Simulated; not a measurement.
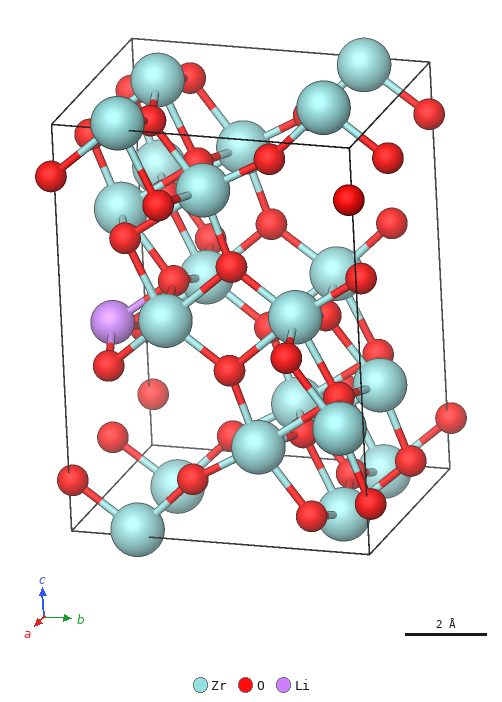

Figure 1. The structure as given in the input (ball-and-stick view of the cell of the calculation, seen slightly off an axis). An atom can appear more than once, as a periodic image.

# LiZr₁₆O₃₂: single-point calculation (part 1 of 2)

System: LiZr₁₆O₃₂ (defect cell, 49 atoms in the cell).
Method: DFT PBE, scalar-relativistic, plane waves, PAW, spin-polarised.

The structure derives from a Materials Project entry.

### What the program printed
```
Warning: checkpoint.read: spin seed differs: saved 5d37d802bfb6…, current 4e2197ed297b…; the loaded state replaces the seed-built initial guess (but the starting_ns of a DFT+U solve that opens without the state's occupation matrices), so the run may converge into the producing seed's basin, or, where the symmetry group that follows from this deck's starting moments and starting_ns does not hold the saved magnetisation, lose that magnetisation at its first build. Where atoms have moved since the state was saved, this difference can also decide whether moments are moved with them. A self-consistent run of this deck without the state starts from its starting moments and, under a DFT+U term, its starting_ns
scf.n_extra_bands = 18 over 194 filled bands (N_el = 387.0): the run solves 212 bands
Engine: dft, aarch64-unknown-linux-gnu
Pseudopotentials: kind: paw
Pseudopotential: Zr, paw, valence charge 12, recommended cutoff 420 eV (normal), Zr.paw
Pseudopotential: O, paw, valence charge 6, recommended cutoff 420 eV (normal), O.paw
Pseudopotential: Li, paw, valence charge 3, recommended cutoff 420 eV (normal), Li.paw
Functional definition: PBE
  parameter kappa = 0.804
  parameter beta = 0.06672455060314922
  exchange = pbe_x(kappa = kappa, mu = beta*pi^2/3)
  correlation = pbe_c(beta = beta)
Crystal: 49 atoms, lattice volume = 713.396 Å³
Basis set: ecut = 420 eV, 13895 PW (Γ), exchange–correlation on 108×120×150 points (8 copies of the dense FFT grid, shifted against one another)
Bands: 212, of which v1, the nominal top of the filled ones, is band 194 counted from 1 (193 counted from 0)
Symmetry: 1 space group operations
Space group: P1 (ITA 1), of the structure as read, at distance tolerance 8.9e-5 Å
k-points: 4
Non-local potential: Zr, projectors of the file, l = 0: 3, l = 1: 2, l = 2: 2, l = 3: 2
Non-local potential: O, projectors of the file, l = 0: 2, l = 1: 2, l = 2: 1
Non-local potential: Li, projectors of the file, l = 0: 3, l = 1: 2, l = 2: 1
PAW form: soft (Blöchl's): semilocal exchange-correlation on the pseudo side does not see the compensation charge
PAW one-centre angular grid: Zr, 590 points (default); XC on 64 Gauss nodes
PAW one-centre angular grid: O, 110 points (default); XC on 64 Gauss nodes
PAW one-centre angular grid: Li, 110 points (default); XC on 64 Gauss nodes
Initial density: read from a saved state, or passed on in memory by an earlier SCF of this step, an earlier step, the calling program or the single point that the run made first
Stability of the state it starts from, as read at its close in the collinear treatment: not read negative (Ritz values of 1 − χ₀K, real part plus size of imaginary part, from 0.040 to 0.087, by its mixing steps under no symmetry); its run was given moments
Initial wavefunctions: pseudopotential atomic-orbital guess
Functional: x = pbe(κ = 0.804, μ = 0.2195149727645171), c = pbe(β = 0.06672455060314922)
iter 1 solved again at ethr=2.14e-8 eV; its pass at ethr=3.10e-3 eV (dr2=8.27e-5 eV) is discarded
SCF iter   1: F=—  HF=-85386.912429 eV  |F-HF|=—  |Δ(HF+E_count)|=         —  Δρ=4.27e-7 (↑4.22e-7 ↓4.27e-7)  dr2=4.35e-9  dr2_m=3.36e-10  M=0.002 μB ∫|m|=0.002 μB  β_m=0.30  ethr=2.14e-8  ⟨swp⟩=5.5  Hψ=13145  notcnv=0
eigensolver tolerance schedule: the retry pair's looser diagonalisation over-reported the residual by 19028.82 of it (diagonalisation noise at 0.15 of the residual, at the tolerance the schedule requests for it); recorded, not acted on — ethr = c·dr2/N_el stays at c = 1.0e-1
preconditioner: auto → Kerker (q_TF=auto, 2.464 Å⁻¹)  [metal: Δε(μ)=0.004 eV  Ē_g=10.381 eV  σ=0.050 eV  W_gap=0.05  n_scr=172 (ndim 8)  ℏωp=22.3 eV  f_vac=0.145  D(μ)=11.75/eV (n_scr^D=62)]
spin=Collinear: Kerker preconditioning applied to the charge; magnetization (m = ρ↑ − ρ↓) channel mixes plain (no charge-response kernel on spin).
SCF iter   2: F=-85386.912431 eV  HF=-85386.912431 eV  |F-HF|=7.86e-10  |Δ(HF+E_count)|=   2.51e-6  Δρ=2.54e-7 (↑2.54e-7 ↓2.46e-7)  dr2=7.97e-10  dr2_m=3.01e-10  M=0.002 μB ∫|m|=0.002 μB  ethr=1.12e-12  ⟨swp⟩=8.2  Hψ=6300  notcnv=0
SCF 1 converged in 2 iterations: F = -85386.912431 eV  dr2 = 7.97e-10
  greatest PAW one-centre occupation: 1.000 electrons in one spin orbital (limit 2), on the Li atom at site 48 (counted from 0), in its partial waves of l = 0
NSCF: frozen V_eff on 4 k-points
SCF converged after 2 iterations
Stability not told: one more pass did not bear out a value that the check read (along that value's direction the trial steps together read 7.8e-2, that pass 4.1e-2); the value that it reports is 7.8e-2: no lower mode is shown, and none is ruled out
Magnetization: 0.0016 μB (193.5008 up, 193.4992 down)
Absolute magnetization: 0.0019 μB (∫|ρ↑−ρ↓|, with the PAW one-centre terms)
Spin contamination: 0.0000 ħ² per cell (⟨S²⟩ above its minimum at these occupations)
Per-site moments (μB) at R_I (Å): [(1.958043418553678e-5, 0.8175735513765274), (3.5097946951132924e-5, 0.8259660357470188), (1.991929545250611e-5, 0.8186929298259547), (4.104724904663516e-5, 0.8306059224386876), (3.833574942950035e-5, 0.7952642174208076), (8.875391285101724e-5, 0.8161875720718949), (3.864807633415945e-5, 0.796258464639229), (8.826400296205559e-5, 0.8181859356636235), (5.332006690768035e-5, 0.7951105712261395), (8.346060753657326e-6, 0.7956596129960487), (6.625564391423845e-5, 0.8094304602190534), (6.026827534203528e-6, 0.7928479065288806), (5.4390920743923284e-5, 0.8184928220120625), (1.068670646239936e-6, 0.8160852065483729), (5.944391440381489e-5, 0.8299875874531855), (7.071988415218961e-7, 0.8205658338232432), (1.459868207516882e-6, 0.8368702027936918), (5.823965082230948e-7, 0.8312787400415673), (5.833915204323845e-7, 0.8299875874531855), (4.864938238984267e-7, 0.8319178041485868), (-2.3433741579253077e-6, 0.843324964606312), (-1.8081374202956025e-6, 0.8530599990422609), (-9.517352360319841e-7, 0.8064189637332075), (-1.7190939857424996e-6, 0.8551585938581476), (-5.3155689909074805e-6, 0.7952642174208076), (-6.670638155634059e-6, 0.7999553350309027), (-5.1284402022086655e-6, 0.796258464639229), (-7.089182606486484e-6, 0.8003182016557719), (4.8894415682693516e-6, 0.8643523274285353), (5.514265527113934e-6, 0.8652688205228053), (-2.960777120019579e-6, 0.8634554729524537), (-2.888846155047681e-6, 0.8650697708761172), (-6.684389168495361e-6, 0.8510874932659181), (-7.007258933561434e-6, 0.8610766004126917), (6.380432367424268e-7, 0.8667482073068672), (-3.834755173979242e-7, 0.8615903659560868), (-9.342905765074482e-6, 0.7951105712261395), (1.0444026621665096e-6, 0.7956596129960487), (-1.0350111628921053e-5, 0.8094304602190534), (1.832128436050204e-7, 0.7928479065288806), (3.7089122955444554e-6, 0.8540649100566932), (-4.820767523853312e-6, 0.8539597962210504), (3.788261917986052e-6, 0.8554935873916268), (-4.735986741038279e-6, 0.8531335204132244), (-2.5072581119731624e-7, 0.8338045861907636), (6.869290253864012e-6, 0.8259660357470188), (-5.904843871922735e-7, 0.8353770080754369), (6.1322107467047205e-6, 0.8306059224386876), (4.425072688259774e-7, 0.7999553350309027)]
Free energy (F): -85386.912431 eV
Harris-Foulkes:  -85386.912431 eV  (|F-HF|=7.86e-10)
Internal energy: -85386.897738 eV  (E = F + TS)
E sigma→0 (E₀):  -85386.905085 eV
Entropy (-TS):   -0.014693 eV (-0.300 meV/atom)
Fermi energy:    10.971585 eV
--- Per-component energies (eV) ---
  E_band       = -2813.133701
  E_kinetic    = 11015.104291
  E_local      = -29242.555453  (includes V_loc(G=0)·N_el)
  E_nonlocal   = 2717.255300
  E_hartree    = 10617.495555
  E_xc         = -4990.127715
  E_vxc        = -6120.896473  (∫ρ·V_xc dr)
  E_paw        = -52326.949296  (= ΣΔE_a)
  E_vpaw       = -2417.113220  (= ΣTr[D̂ρ^β])
  E_aug_tail   = 0.079378  (compensation charges beyond the density's cutoff)
  E_ewald      = -23177.199797
  E_smearing   = -0.014693  (= −TS)
  E_closure    = 0.000000  (closes the sum)
  Σ components = -85386.912431   (vs F -85386.912431, Δ=0.00e0)
--- Forces (eV/Å), atoms counted from 1 ---
  atom   1  Zr     0.01299801     0.00477913     0.00400125
  atom   2  Zr    -0.00379158     0.00569075     0.00165486
  atom   3  Zr     0.00779100    -0.00260537     0.00327517
  atom   4  Zr    -0.01003290    -0.00330637    -0.00283384
  atom   5  Zr    -0.00793073     0.00685280     0.00339495
  atom   6  Zr     0.00523230     0.00149989    -0.00564934
  atom   7  Zr    -0.00327685    -0.00420757     0.00591985
  atom   8  Zr     0.00518700    -0.00755186    -0.00959380
  atom   9  Zr     0.00048499    -0.00119885     0.00507964
  atom  10  Zr     0.02014068    -0.00066741     0.00270396
  atom  11  Zr    -0.01227859     0.00028252     0.00722479
  atom  12  Zr     0.01351018    -0.00409871    -0.00621377
  atom  13  Zr    -0.00909899    -0.00205471    -0.00088561
  atom  14  Zr    -0.00136638    -0.00124648    -0.00824237
  atom  15  Zr    -0.00926397    -0.00450713     0.00589950
  atom  16  Zr    -0.00687146     0.00223473    -0.01638857
  atom  17  O      0.01177968     0.00387329    -0.00213992
  atom  18  O     -0.00430113     0.00126354     0.00611682
  atom  19  O      0.00371136     0.00130450     0.00160218
  atom  20  O      0.00189313    -0.00292000     0.00666837
  atom  21  O     -0.00089859    -0.01002815    -0.00833497
  atom  22  O     -0.01782074     0.00378203     0.00273927
  atom  23  O      0.00923903     0.00486181     0.00103222
  atom  24  O     -0.02298070    -0.00459830     0.00255333
  atom  25  O      0.00096720    -0.00165882    -0.00350054
  atom  26  O      0.00197602    -0.00418858     0.00728405
  atom  27  O     -0.00048561     0.00166175    -0.00590363
  atom  28  O      0.00097856    -0.00557663     0.00402194
  atom  29  O      0.00373975     0.00583751    -0.00654417
  atom  30  O      0.00620433     0.00043290    -0.00588426
  atom  31  O     -0.00111415    -0.00291717     0.00375536
  atom  32  O     -0.00054989     0.00249827     0.00180328
  atom  33  O     -0.00993095     0.00158159     0.00684670
  atom  34  O     -0.00169211     0.00434686    -0.00487985
  atom  35  O      0.00629921    -0.00427663    -0.00459009
  atom  36  O     -0.00292999     0.00181181     0.00197908
  atom  37  O     -0.00038897     0.00038819    -0.01380077
  atom  38  O     -0.00353286    -0.00024314     0.00475083
  atom  39  O     -0.00050449    -0.00011438    -0.01190638
  atom  40  O     -0.00565856     0.00064446     0.01289360
  atom  41  O      0.00612993    -0.00032945     0.00281433
  atom  42  O      0.00251000     0.01094287     0.00436450
  atom  43  O      0.00624222    -0.00056191     0.00308072
  atom  44  O      0.00536805    -0.00768528     0.00812952
  atom  45  O     -0.00535865    -0.00113990    -0.00226117
  atom  46  O     -0.00124363     0.00035751     0.00639333
  atom  47  O      0.00248597     0.00114140    -0.00409879
  atom  48  O      0.00447503     0.00107477    -0.00086195
  atom  49  Li     0.00395919     0.00853852    -0.00347615
  max |Σ_I F_I| component: 6.56e-6 eV/Å
--- Band table (eV; the first three rows and the last of 8) ---
  k-point 0 ↑: bands = ["-40.4069", "-40.3184", "-40.3012", "-40.2990", "-40.2896", "-40.2811", "-40.2725", "-40.2713", "-40.2653", "-40.2556", "-40.2534", "-40.2493", "-40.2355", "-40.2141", "-40.2077", "-40.1741", "-35.9572", "-18.9598", "-18.9425", "-18.9148", "-18.9120", "-18.9040", "-18.8756", "-18.8643", "-18.8410", "-18.8209", "-18.8123", "-18.7870", "-18.7805", "-18.7703", "-18.7339", "-18.7240", "-18.6838", "-18.6371", "-18.6138", "-18.5917", "-18.5821", "-18.5633", "-18.5505", "-18.5315",
      "-18.5069", "-18.5006", "-18.4913", "-18.4624", "-18.4405", "-18.4355", "-18.4069", "-18.3965", "-18.3871", "-18.3729", "-18.3702", "-18.3664", "-18.3614", "-18.3478", "-18.3406", "-18.3314", "-18.3192", "-18.3162", "-18.3135", "-18.3006", "-18.2983", "-18.2871", "-18.2863", "-18.2532", "-18.2497", "-10.2470", "-10.0534", "-9.9744", "-9.8694", "-9.6426", "-9.4820", "-9.4529", "-9.4397", "-9.4344", "-9.3450", "-9.2543", "-9.2409", "-9.1432", "-9.1218", "-9.0926",
      "-8.9795", "-8.9656", "-8.9534", "-8.9369", "-8.8596", "-8.6020", "-8.5780", "-8.5473", "-8.5421", "-8.4069", "-8.3845", "-8.3559", "-8.3138", "-8.3051", "-8.2825", "-8.2532", "-8.2083", "2.6708", "2.6932", "2.7300", "2.7805", "2.8295", "2.8603", "2.9037", "2.9343", "3.0508", "3.0688", "3.0876", "3.1059", "3.1605", "3.1721", "3.2331", "3.2442", "3.2822", "3.2861", "3.3026", "3.4080", "3.4236", "3.4813", "3.5240",
      "3.5467", "3.5816", "3.6157", "3.6572", "3.7065", "3.7860", "3.8109", "3.8452", "3.9452", "3.9873", "4.0382", "4.1003", "4.1639", "4.1777", "4.2051", "4.4146", "4.5015", "4.5370", "4.5879", "4.6030", "4.6300", "4.6753", "4.6872", "4.7341", "4.7982", "4.8307", "4.8608", "4.8929", "4.9353", "4.9477", "5.0099", "5.0873", "5.1021", "5.1119", "5.1784", "5.2643", "5.3075", "5.3223", "5.3738", "5.3908",
      "5.4088", "5.4186", "5.4385", "5.4481", "5.4985", "5.5132", "5.5346", "5.5535", "5.5914", "5.6616", "5.6941", "5.7075", "5.7286", "5.7342", "5.7393", "5.7686", "5.8158", "5.8581", "5.8678", "5.9360", "6.0000", "6.0613", "6.1430", "6.1487", "6.1580", "6.2002", "6.2273", "6.2561", "6.3419", "6.3758", "6.4025", "6.4473", "6.4881", "10.9738", "11.0600", "11.2468", "11.2672", "11.3088", "11.3986", "11.4380",
      "11.4834", "11.6033", "11.7107", "11.7551", "11.7818", "11.7987", "11.8515", "11.9263", "11.9537", "11.9692", "12.0609", "12.0693"]
```

Timing: the run behind this (49 atoms in its input, 2 SCF iterations) took 8.4 min on 4 threads of Arm Neoverse N1, with a peak memory of 4.5 GiB. Launch command: `dft run input.yaml --threads 4 --pin off --max-ram 10240MiB --backend cpu --events-out ev --progress --plain --runs-dir out`. The host was shared with other jobs. The program was a development build.
